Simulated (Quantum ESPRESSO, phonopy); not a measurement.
# NaF: free energy at 0 K against volume, fitted and tested on a withheld row

System: NaF, 1 Na and 1 F in the cell, space group Fm-3m. From the study “NaF (Fm-3m): a volume series of phonon spectra”.

Method: DFT LDA, scalar-relativistic, plane waves, GBRV ultrasoft pseudopotentials (Quantum ESPRESSO 7.5). Settings shared by all rows: cutoff 45 Ry. The q-mesh is coarse, and the expansion can converge slowly with it.

The table, with one value held back:

| volume (Å³/atom) | free energy at 0 K (meV/atom) |
| --- | --- |
| 11.219 | 5.07 |
| 11.393 | 2.26 |
| 11.566 | 0.55 |
| 11.74 | ? |
| 11.913 | 0.16 |
| 12.144 | 1.87 |

**Question.** Choose a law, fit it, and give the withheld free energy at 0 K (volume = 11.74 Å³/atom).

**Law.** Energy against volume follows the Birch–Murnaghan form, which is a polynomial in the Eulerian strain: second order (which fixes B′ at 4), a parabola in t = (V/11.74)^(−2/3) − 1. In symbols, E = c0 + c1 t + c2 t², with free energy at 0 K in meV/atom.

**Fit.** Least squares on 5 rows gives c0 = -0.12099, c1 = 19.2307 and c2 = 4872.47.

| volume (Å³/atom) | t | computed | fit | computed − fit |
| --- | --- | --- | --- | --- |
| 11.219 | 0.030725 | 5.07 | 5.069 | 0.001 |
| 11.393 | 0.020203 | 2.26 | 2.256 | 0.004 |
| 11.566 | 0.010004 | 0.55 | 0.559 | -0.009 |
| 11.913 | -0.0097049 | 0.16 | 0.151 | 0.009 |
| 12.144 | -0.022303 | 1.87 | 1.874 | -0.004 |

The slope vanishes at t = -0.001973, so the minimum lies at V = 11.74 × (1 + t)^(−3/2) = 11.77 Å³/atom. There B = V d²E/dV² = (4/9)(1 + t)² (d²E/dt²) / V = 58.7 GPa.

**Prediction.** At volume = 11.74 Å³/atom, t = 0, so the law predicts -0.121 meV/atom. The computed value is -0.12 meV/atom, within one unit of its last digit of the prediction. The row lies between fitted rows, so this is an interpolation. The miss is of the size of the rounding of the printed values.

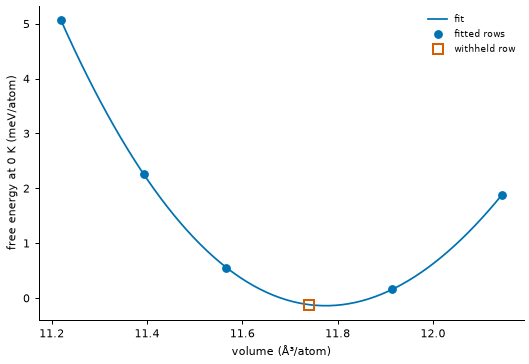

The rows, the fitted law and the withheld row.

Measured cost of this study's runs, whether or not they are used above (LDA, NaF, cutoff 45 Ry), on shared hosts:

| program | run | atoms | k-mesh | supercell | hardware | runs | wall time |
| --- | --- | --- | --- | --- | --- | --- | --- |
| Quantum ESPRESSO's pw.x | SCF | 2 | 6×6×6 | – | 8 MPI ranks of AMD EPYC 9R45 (Zen 5) | 1 | 1.4 s |
| Quantum ESPRESSO's pw.x | cell relaxation | 2 | 8×8×8 | – | 8 MPI ranks of AMD EPYC 9R45 (Zen 5) | 1 | 3.4 s |
| Quantum ESPRESSO's pw.x | SCF | 2 | 8×8×8 | – | 8 MPI ranks of AMD EPYC 9R45 (Zen 5) | 6 | 1.3 to 1.5 s each |
| Quantum ESPRESSO's ph.x | phonons by linear response | 2 | 8×8×8 | – | 8 MPI ranks of AMD EPYC 9R45 (Zen 5) | 6 | 5.5 to 7.8 s each |
| Quantum ESPRESSO's pw.x | SCF | 16 in the unit cell | 4×4×4 | 2×2×2 | 4 MPI ranks of AMD EPYC 9R45 (Zen 5) | 6 | 23 to 31 s each |
| Quantum ESPRESSO's pw.x | SCF | 16 in the unit cell | 3×3×3 | 2×2×2 | 4 MPI ranks of AMD EPYC 9R45 (Zen 5) | 1 | 13 s |

Each time is that of one step. Some steps read the files of earlier runs, which need not all be listed here.

[Hosts, paths, dates, database ids (printed as entryN), source tags and the programs' standing remarks are cut or masked in the printed files.]

[A step with changed settings may run another functional than the one named; its input shows which.]
